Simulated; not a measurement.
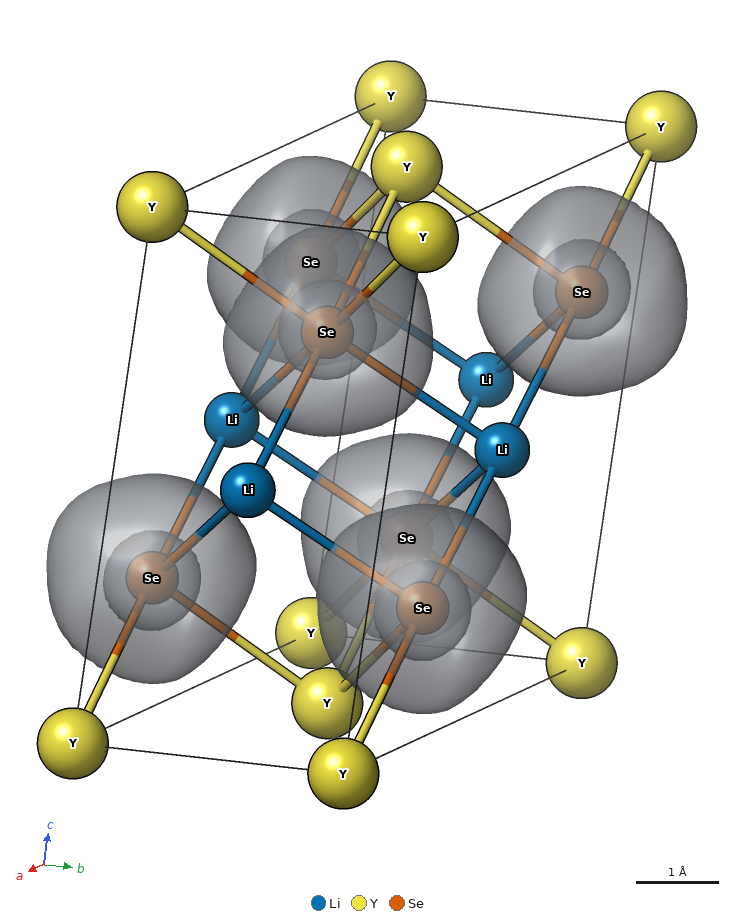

The picture shows: LiYSe₂. Isosurface of the ELF at 0.7 (grey), seen slightly off an axis. Core shells and regions of very low density are left out. Sticks mark near contacts.

Space group C2/m; a structure from a database of computed crystals, not necessarily the ambient phase; changed on purpose from its base cell (normal strain along x -0.0700, normal strain along y -0.0350); not relaxed (largest force 0.7 eV/Å); computed pressure about 9 GPa in this cell.

Level of theory: DFT LDA, scalar-relativistic, plane waves, PAW.

**Where are the electrons localised?**

At this value the surface marks out four regions wrapped around Se (the valence shell of each), counted in one cell of 8 atoms. Regions shared between cells count once.

Values along the shortest contacts:
Li–Se (2.64 Å): the ELF is about 0.75 at the midpoint (an ionic contact with no shared pair). Y–Se (2.69 Å): the ELF is about 0.35 at the midpoint (an ionic contact with no shared pair).

**Metal or insulator at this level of theory?**

It is gapped, with a Kohn–Sham gap of 0.80 eV on the k-point mesh (the band edges may lie off the mesh, which would make the gap smaller).

The LDA single point behind this (4 atoms in its input) took 43 s (wall time) on one thread of Arm Neoverse V1, with a peak memory of 0.65 GiB. The command was `dft run input.yaml --threads 1 --pin off --max-ram 2048MiB --backend cpu --events-out ev --progress --plain --runs-dir out`. The host was shared, and the program was a development build.
